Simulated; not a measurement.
# Which way do the moments of GdSi2Rh2 point?

Spin–orbit coupling ties the moments of GdSi2Rh2 to the lattice. Along which direction, and how strongly?

Calculated with an electronic-structure code; PBEsol with U = 6 eV on Gd f; plane-wave spin-polarised DFT, collinear, default PAW files, self-consistent single point.

### 1. The structure

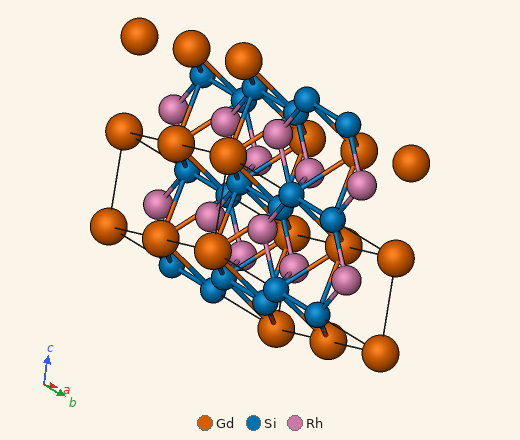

The starting structure, seen slightly off an axis (gadolinium orange, silicon blue, rhodium pink). 1×1×2 cells are drawn. Bonds to atoms that aren't drawn are left out. Some periodic images of atoms are drawn too.

### 2. Self-consistent state

The anisotropy is taken about the antiferromagnetic state from the start «antiferro q=(1/2,1/2,1/2) +−», the lowest with moments of 4 typed orders that finished; other orders were not tried. Wavevectors q are in fractions of the reciprocal vectors of the smallest cell of the crystal, not of the conventional one.

input.yaml

```yaml
crystal:
  lattice:
    - [-4.05424238, 4.05424238, 10.01273696]
    - [0.0, 0.0, 10.01273696]
    - [0.0, 4.05424238, 0.0]
  atoms:
    - { symbol: Gd, position: [0.0, 0.0, 0.0], spin: 7.0 }
    - { symbol: Gd, position: [0.5, 0.0, 0.0], spin: -7.0 }
    - { symbol: Si, position: [0.0, 0.62313372, 0.0] }
    - { symbol: Si, position: [0.5, 0.62313372, 0.0] }
    - { symbol: Si, position: [0.0, 0.37686628, 0.0] }
    - { symbol: Si, position: [0.5, 0.37686628, 0.0] }
    - { symbol: Rh, position: [0.0, 0.25, 0.5] }
    - { symbol: Rh, position: [0.5, 0.25, 0.5] }
    - { symbol: Rh, position: [0.5, 0.75, 0.5] }
    - { symbol: Rh, position: [0.0, 0.75, 0.5] }
magnetization:
  spin_polarized: true
kpoints:
  mp_grid: { grid: [7, 14, 14] }
hamiltonian:
  xc: pbesol
  hubbard: { sites: [{ species: Gd, l: f, u_eff: 6.0 }] }
scf:
  occupations: { method: fermi_dirac, width: 0.05 }
checkpoint:
  write: ground.run
  compress: false
  write_wavefunctions: false
  write_every: 100000
```

Launch:

```
dft run input.yaml --threads 4 --pin off --max-ram 8192MiB --backend cpu --events-out ev --progress --plain --runs-dir out
```

Numbers of over 12 decimals in the logs are rounded to 6 here.

The program printed:

```text
basis.fft_grid_basis auto: the FFT boxes are laid along the combinations [[1, -1, -1], [0, 1, 0], [0, 0, 1]] of the cell's own vectors, 4.054, 10.013 and 4.054 Å long. The dense box has 30×72×30 points. Along the cell's own vectors, as sized, it would have 80×72×30, 2.67 times as many. basis.fft_grid_basis: typed keeps the cell's own vectors: state it where this run's energies or levels are differenced outside the engine with another run's, or held beside a run that keeps those vectors.
Gd: projections on atomic orbitals take those of the free atom [Kr 4d10] 4f7 5s2 5p6 5d1 6s2, of charge +0.00 (hamiltonian.pseudopotentials.projection_atoms); the dataset's partial waves leave at most 2.5e-4 of an orbital's norm unspanned inside its sphere
Si: projections on atomic orbitals take those of the free atom [Ne] 3s2 3p2, of charge +0.00 (hamiltonian.pseudopotentials.projection_atoms); the dataset's partial waves leave at most 6.1e-8 of an orbital's norm unspanned inside its sphere
Rh: projections on atomic orbitals take those of the free atom [Ar 3d10] 4s2 4p6 4d8 5s1, of charge +0.00 (hamiltonian.pseudopotentials.projection_atoms); the dataset's partial waves leave at most 8.9e-6 of an orbital's norm unspanned inside its sphere
Engine: dft, aarch64-unknown-linux-gnu
Pseudopotentials: kind: paw
Pseudopotential: Gd, paw, valence charge 18, recommended cutoff 420 eV (normal), Gd.paw
Pseudopotential: Si, paw, valence charge 4, recommended cutoff 420 eV (normal), Si.paw
Pseudopotential: Rh, paw, valence charge 17, recommended cutoff 420 eV (normal), Rh.paw
Functional definition: PBEsol
  exchange = pbesol_x
  correlation = pbesol_c
Crystal: 10 atoms, lattice volume = 164.578 Å³
Basis set: ecut = 420 eV, 3249 PW (Γ), FFT grids on a1−a2−a3, a2, a3
Bands: 81, of which v1, the nominal top of the filled ones, is band 60 counted from 1 (59 counted from 0)
Symmetry: 16 space group operations
Space group: P4/mmm (ITA 123), of the structure as read, at distance tolerance 5.5e-5 Å
Magnetic group: BNS 123.350 (UNI 1010), of the structure as read, at distance tolerance 5.5e-5 Å
k-points: 144 of 1372
Non-local potential: Gd, projectors of the file, l = 0: 3, l = 1: 2, l = 2: 2, l = 3: 3
Non-local potential: Si, projectors of the file, l = 0: 2, l = 1: 2, l = 2: 2
Non-local potential: Rh, projectors of the file, l = 0: 3, l = 1: 2, l = 2: 2, l = 3: 1
PAW form: soft (Blöchl's): semilocal exchange-correlation on the pseudo side does not see the compensation charge
PAW frozen core: Gd, regenerated for the run's functional, and the local potential with it (the file was generated under x = pbe(κ = 0.804, μ = 0.219515), c = pbe(β = 0.066725))
PAW frozen core: Si, regenerated for the run's functional, and the local potential with it (the file was generated under x = pbe(κ = 0.804, μ = 0.219515), c = pbe(β = 0.066725))
PAW frozen core: Rh, regenerated for the run's functional, and the local potential with it (the file was generated under x = pbe(κ = 0.804, μ = 0.219515), c = pbe(β = 0.066725))
PAW one-centre angular grid: Gd, 590 points (default); XC on 64 Gauss nodes
PAW one-centre angular grid: Si, 110 points (default); XC on 64 Gauss nodes
PAW one-centre angular grid: Rh, 590 points (default); XC on 64 Gauss nodes
Initial density: superposition of atomic densities (chi_scale 0.1, normalization cell, long waves kept (reshape's long-wave potential 0.00 eV rms))
Starting moments: Σ|m| = 14 μB on 2 of 10 sites
Starting magnetic order: antiferromagnet; a translation exchanges its spin sublattices: spin-degenerate at every k-point
Initial wavefunctions: pseudopotential atomic-orbital guess
Functional: x = pbesol(κ = 0.804, μ = 0.123457), c = pbesol(β = 0.046)
SCF iter   1: F=—  HF=-46320.216453 eV  |F-HF|=—  |Δ(HF+E_count)|=         —  Δρ=9.49e-2 (↑9.49e-2 ↓9.49e-2)  dr2=9.60e1  dr2_m=4.03e-1  M=0.000 μB ∫|m|=14.671 μB  β_m=0.30  ethr=3.10e-3  ⟨swp⟩=5.9  Hψ=44651  notcnv=0  defer=178
Mixer restart at iter 1: flushing history
preconditioner: auto → Kerker (q_TF=auto, 2.588 Å⁻¹)  [metal: Δε(μ)=0.004 eV  Ē_g=9.563 eV  σ=0.050 eV  W_gap=0.02  n_scr=56 (ndim 8)  ℏωp=26.5 eV  f_vac=0.000  D(μ)=6.18/eV (n_scr^D=56)]
spin=Collinear: Kerker preconditioning applied to the charge; magnetization (m = ρ↑ − ρ↓) channel mixes plain (no charge-response kernel on spin).
SCF iter   2: F=—  HF=-46307.743565 eV  |F-HF|=—  |Δ(HF+E_count)|=    1.25e1  Δρ=3.43e-2 (↑3.43e-2 ↓3.43e-2)  dr2=8.41e0  dr2_m=3.55e-1  M=0.000 μB ∫|m|=14.652 μB  β_m=0.36  ethr=3.10e-3  ⟨swp⟩=3.8  Hψ=27040  notcnv=0  defer=452
SCF iter   3: F=—  HF=-46307.253707 eV  |F-HF|=—  |Δ(HF+E_count)|=   4.90e-1  Δρ=1.64e-2 (↑1.64e-2 ↓1.64e-2)  dr2=4.66e-1  dr2_m=2.08e-1  M=0.000 μB ∫|m|=14.741 μB  β_m=0.68  ethr=3.10e-3  ⟨swp⟩=3.0  Hψ=20560  notcnv=0  defer=464
SCF iter   4: F=—  HF=-46308.255455 eV  |F-HF|=—  |Δ(HF+E_count)|=    1.00e0  Δρ=4.76e-3 (↑4.76e-3 ↓4.76e-3)  dr2=1.55e-1  dr2_m=3.41e-4  M=0.000 μB ∫|m|=14.820 μB  β_m=0.62  ethr=3.88e-4  ⟨swp⟩=3.1  Hψ=24448  notcnv=0  defer=464
SCF iter   5: F=—  HF=-46308.223395 eV  |F-HF|=—  |Δ(HF+E_count)|=   3.21e-2  Δρ=1.71e-3 (↑1.71e-3 ↓1.71e-3)  dr2=2.57e-2  dr2_m=3.24e-5  M=0.000 μB ∫|m|=14.848 μB  β_m=0.81  ethr=1.29e-4  ⟨swp⟩=3.2  Hψ=21996  notcnv=0  defer=1708
SCF iter   6: F=—  HF=-46308.215414 eV  |F-HF|=—  |Δ(HF+E_count)|=   7.98e-3  Δρ=5.17e-4 (↑5.17e-4 ↓5.17e-4)  dr2=3.26e-3  dr2_m=1.44e-5  M=0.000 μB ∫|m|=14.858 μB  β_m=0.84  ethr=2.14e-5  ⟨swp⟩=2.0  Hψ=17634  notcnv=0  defer=1708
SCF iter   7: F=—  HF=-46308.214638 eV  |F-HF|=—  |Δ(HF+E_count)|=   7.76e-4  Δρ=1.59e-4 (↑1.59e-4 ↓1.59e-4)  dr2=2.26e-4  dr2_m=1.64e-6  M=0.000 μB ∫|m|=14.864 μB  β_m=0.92  ethr=2.72e-6  ⟨swp⟩=2.0  Hψ=18999  notcnv=0  defer=1708
SCF iter   8: F=—  HF=-46308.214613 eV  |F-HF|=—  |Δ(HF+E_count)|=   2.45e-5  Δρ=4.51e-5 (↑4.51e-5 ↓4.51e-5)  dr2=1.12e-5  dr2_m=5.24e-8  M=0.000 μB ∫|m|=14.867 μB  β_m=0.96  ethr=1.89e-7  ⟨swp⟩=2.2  Hψ=20302  notcnv=0  defer=1641
SCF iter   9: F=—  HF=-46308.214612 eV  |F-HF|=—  |Δ(HF+E_count)|=   1.59e-6  Δρ=1.41e-5 (↑1.41e-5 ↓1.41e-5)  dr2=2.07e-6  dr2_m=2.65e-9  M=0.000 μB ∫|m|=14.868 μB  β_m=0.98  ethr=9.36e-9  ⟨swp⟩=2.0  Hψ=17912  notcnv=0  defer=1641
SCF iter  10: F=—  HF=-46308.214612 eV  |F-HF|=—  |Δ(HF+E_count)|=   1.18e-7  Δρ=4.75e-6 (↑4.75e-6 ↓4.75e-6)  dr2=1.32e-7  dr2_m=6.30e-9  M=0.000 μB ∫|m|=14.868 μB  β_m=0.99  ethr=1.73e-9  ⟨swp⟩=2.0  Hψ=18116  notcnv=0  defer=1641
SCF iter  11: F=-46308.214612 eV  HF=-46308.214612 eV  |F-HF|=5.60e-9  |Δ(HF+E_count)|=   1.20e-8  Δρ=8.07e-7 (↑8.07e-7 ↓8.07e-7)  dr2=9.55e-9  dr2_m=1.55e-11  M=0.000 μB ∫|m|=14.868 μB  ethr=8.33e-11  ⟨swp⟩=2.3  Hψ=32527  notcnv=0
SCF 1 converged in 11 iterations: F = -46308.214612 eV  dr2 = 9.55e-9
[...]
SCF converged after 11 iterations
Magnetization: 0.0000 μB (60.0000 up, 60.0000 down)
Absolute magnetization: 14.8691 μB (∫|ρ↑−ρ↓|, with the PAW one-centre terms)
Spin contamination: 7.2170 ħ² per cell (⟨S²⟩ above its minimum at these occupations)
Per-site moments (μB) at R_I (Å): [(7.117212, 1.287271), (-7.117212, 1.287271), (-0.000134482, 0.986800), (0.000134482, 0.986800), (-0.000134482, 0.986800), (0.000134482, 0.986800), (1.7829471792463625e-16, 0.986800), (-3.777574244758679e-16, 0.986800), (-4.399876645612205e-16, 0.986800), (3.265739763303691e-16, 0.986800)]
Free energy (F): -46308.214612 eV
Harris-Foulkes:  -46308.214612 eV  (|F-HF|=5.60e-9)
Internal energy: -46308.181969 eV  (E = F + TS)
E sigma→0 (E₀):  -46308.198290 eV
Entropy (-TS):   -0.032643 eV (-3.264 meV/atom)
Fermi energy:    16.010804 eV
--- Per-component energies (eV) ---
  E_band       = -597.521521
  E_kinetic    = 3286.115153
  E_local      = -12978.286986  (includes V_loc(G=0)·N_el)
  E_nonlocal   = 2099.745270
  E_hartree    = 5081.206613
  E_xc         = -1577.468488
  E_vxc        = -1821.033343  (∫ρ·V_xc dr)
  E_hubbard    = 0.170934  (on-site DFT+U / exact-exchange correction)
  E_vhub       = -41.777469  (the Hubbard potential's part of the band-sum identity)
  E_paw        = -28781.694083  (= ΣΔE_a)
  E_vpaw       = -1304.703387  (= ΣTr[D̂ρ^β])
  E_aug_tail   = 0.003457  (compensation charges beyond the density's cutoff)
  E_ewald      = -13440.527221
  E_core_change = 2.553383  (= ΣΔE_core)
  E_smearing   = -0.032643  (= −TS)
  E_closure    = 0.000000  (closes the sum)
  Σ components = -46308.214612   (vs F -46308.214612, Δ=0.00e0)
Occupation matrices written to <dir>
```

It took 73 s on 4 threads of Arm Neoverse V1, shared host; peak memory 3 GiB.

Reading the cycles: dr2 is the Hartree energy of the density residual (eV), the measure of convergence; HF is the Harris–Foulkes estimate of the energy, which meets the free energy F at convergence.

Site moment by atom:

```
atom  site moment (μB)
 Gd1              7.12
 Gd2             -7.12
 Si3              0.00
 Si4              0.00
 Si5              0.00
 Si6              0.00
 Rh7              0.00
 Rh8              0.00
 Rh9              0.00
Rh10              0.00
```

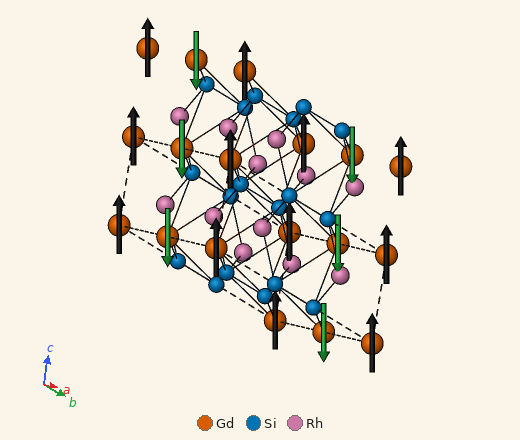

Site moment as arrows, the longest 7.12 μB. Up and down stand for the sign. Arrows give size and sign along the axis of quantisation, drawn up and down the page. The two directions have two colours. Bonds to atoms that aren't drawn are left out. 1×1×2 cells are drawn. Some periodic images of atoms are drawn too.

### 3. Anisotropy on a 5×10×10 mesh

Without spin–orbit coupling the computed energy does not depend on the moments' direction. This run adds it in second variation and turns the moments along several directions.

Changes to input.yaml since step 2:

```diff
@@ -6,4 +6,4 @@
   atoms:
-    - { symbol: Gd, position: [0.0, 0.0, 0.0], spin: 7.0 }
-    - { symbol: Gd, position: [0.5, 0.0, 0.0], spin: -7.0 }
+    - { symbol: Gd, position: [0.0, 0.0, 0.0], spin: 7.1 }
+    - { symbol: Gd, position: [0.5, 0.0, 0.0], spin: -7.1 }
     - { symbol: Si, position: [0.0, 0.62313372, 0.0] }
@@ -25,6 +25,9 @@
   occupations: { method: fermi_dirac, width: 0.05 }
+  lower_state_search: "off"
+output:
+  eigenstates:
+    nscf_kmesh: { grid: [5, 10, 10] }
+    top_band: c180
+    magnetocrystalline_anisotropy: {}
 checkpoint:
-  write: ground.run
-  compress: false
-  write_wavefunctions: false
-  write_every: 100000
+  read: ground.run
```

The program printed:

```text
Warning: checkpoint.read: spin seed differs: saved …, current …; the loaded state replaces the seed-built initial guess (but the starting_ns of a DFT+U solve that opens without the state's occupation matrices), so the run may converge into the producing seed's basin, or, where the symmetry group that follows from this deck's starting moments and starting_ns does not hold the saved magnetisation, lose that magnetisation at its first build. Where atoms have moved since the state was saved, this difference can also decide whether moments are moved with them. A self-consistent run of this deck without the state starts from its starting moments and, under a DFT+U term, its starting_ns
[...]
Crystal: 10 atoms, lattice volume = 164.578 Å³
Basis set: ecut = 420 eV, 3249 PW (Γ), FFT grids on a1−a2−a3, a2, a3
Bands: 81, of which v1, the nominal top of the filled ones, is band 60 counted from 1 (59 counted from 0)
Symmetry: 16 space group operations
[...]
k-points: 144 of 1372
[...]
Stability of the state it starts from, as read at its close in the collinear treatment: not read negative (Ritz values of 1 − χ₀K, real part plus size of imaginary part, from 0.88 to 0.98, by its mixing steps under the symmetry group of the SCF that read it); its run was given moments
Starting moments: Σ|m| = 14.2 μB on 2 of 10 sites; this step starts from the density that it was given
[...]
the translation (0.5, 0, 0) carries every atom to within crystal.symmetry.tolerance of an atom of its element with the starting moment reversed, but both spin channels are solved: the run starts from a saved state that isn't shown to keep it, or this solve from the single point that its walk made first
iter 1 solved again at ethr=1.24e-7 eV; its pass at ethr=3.10e-3 eV (dr2=1.49e-4 eV) is discarded
SCF iter   1: F=—  HF=-46308.214612 eV  |F-HF|=—  |Δ(HF+E_count)|=         —  Δρ=8.95e-7 (↑8.92e-7 ↓8.95e-7)  dr2=1.10e-8  dr2_m=2.33e-11  M=-0.000 μB ∫|m|=14.868 μB  β_m=0.30  ethr=1.24e-7  ⟨swp⟩=3.2  Hψ=158489  notcnv=0
eigensolver tolerance schedule: the retry pair's looser diagonalisation over-reported the residual by 13617.08 of it (diagonalisation noise at 1.20 of the residual, at the tolerance the schedule requests for it); recorded, not acted on — ethr = c·dr2/N_el stays at c = 1.0e-1
[...]
SCF iter   2: F=—  HF=-46308.214612 eV  |F-HF|=—  |Δ(HF+E_count)|=   2.92e-7  Δρ=7.18e-7 (↑7.18e-7 ↓7.18e-7)  dr2=6.89e-9  dr2_m=1.58e-11  M=-0.000 μB ∫|m|=14.868 μB  β_m=0.50  ethr=9.13e-12  ⟨swp⟩=7.8  Hψ=102931  notcnv=0
SCF iter   3: F=-46308.214612 eV  HF=-46308.214612 eV  |F-HF|=1.84e-9  |Δ(HF+E_count)|=  3.49e-10  Δρ=3.86e-7 (↑3.86e-7 ↓3.86e-7)  dr2=2.55e-9  dr2_m=4.01e-12  M=0.000 μB ∫|m|=14.868 μB  ethr=5.74e-12  ⟨swp⟩=1.0  Hψ=48379  notcnv=0
SCF 1 converged in 3 iterations: F = -46308.214612 eV  dr2 = 2.55e-9
[...]
NSCF: frozen V_eff on 63 k-points
Magnetocrystalline anisotropy: 0 of 63 k-points coupled
Magnetocrystalline anisotropy: 18 of 63 k-points coupled
[...]
Magnetocrystalline anisotropy: 63 of 63 k-points coupled
WARN: output.eigenstates.magnetocrystalline_anisotropy: its error can be most of it. The directions' energies differ by 7.87e-5 eV, and taking the induced magnetisation to first order in the spin–orbit coupling leaves an estimated error of 4.64e-4 eV. Compare self-consistent runs with magnetization.spin_orbit
SCF converged after 3 iterations
Magnetization: 0.0000 μB (60.0000 up, 60.0000 down)
Absolute magnetization: 14.8691 μB (∫|ρ↑−ρ↓|, with the PAW one-centre terms)
[...]
Per-site moments (μB) at R_I (Å): [(7.117211, 1.287271), (-7.117211, 1.287271), (-0.000134805, 0.986800), (0.000134803, 0.986800), (-0.000134805, 0.986800), (0.000134803, 0.986800), (5.023692297668474e-10, 0.986800), (5.023693169608425e-10, 0.986800), (5.023691018888011e-10, 0.986800), (5.023691100154469e-10, 0.986800)]
Free energy (F): -46308.214612 eV
[...]
Internal energy: -46308.181969 eV  (E = F + TS)
E sigma→0 (E₀):  -46308.198290 eV
Entropy (-TS):   -0.032643 eV (-3.264 meV/atom)
Fermi energy:    16.010806 eV
[...]
--- Band table (eV; the first three rows and the last of 288) ---
  k-point 0 ↑: bands = [... 56 lower, 15.4223, 15.6908, 15.6908, 15.9809, 15.9810, 15.9932, 17.4101, 18.1541, ... 17 higher]
  k-point 1 ↑: bands = [... 56 lower, 15.0984, 15.1775, 15.3959, 16.1974, 16.2755, 16.4958, 17.3792, 17.5761, ... 17 higher]
  k-point 2 ↑: bands = [... 56 lower, 14.5193, 15.1462, 15.3315, 16.4559, 16.4650, 16.5716, 17.1198, 18.0333, ... 17 higher]
  k-point 143 ↓: bands = [... 56 lower, 13.3986, 15.5884, 15.7132, 15.8144, 16.1712, 16.2958, 16.3324, 18.1281, ... 17 higher]
Occupation matrices written to <dir>
```

Run time: 5.3 min. Hardware: 4 threads; peak memory 3.6 GiB; 21 min of CPU time.

Numbers from this step:

```
free energy                     : -46308.2146 eV
symmetry operations             : 16
final state                     : antiferromagnetic
electrons in the Hubbard shells : 7.020, 7.020 electrons
kernel scale                    : 1.012
Goldstone residual              : 0.007172
uniaxial constants K1, K2       : 0.06632, 0.01181 meV
K1, K2 by tetrahedra            : 0.07666, 0.005341 meV
```

(Continued in part 2 of 2.)

[Logs and program files are shortened in this print: banners, set-up blocks, solver, clock and traceback lines can be left out without a mark of their own.]

[Logs are printed without paths, hosts, clocks, repeated set-up lines and the standing remarks that a program may print on its own settings, such as how far it seeks lower states.]

[Hosts, paths, dates, database ids (printed as entryN), source tags and the programs' standing remarks are cut or masked in the printed files.]

[Where a cell is said to come from a database of computed structures, the database is the Materials Project.]
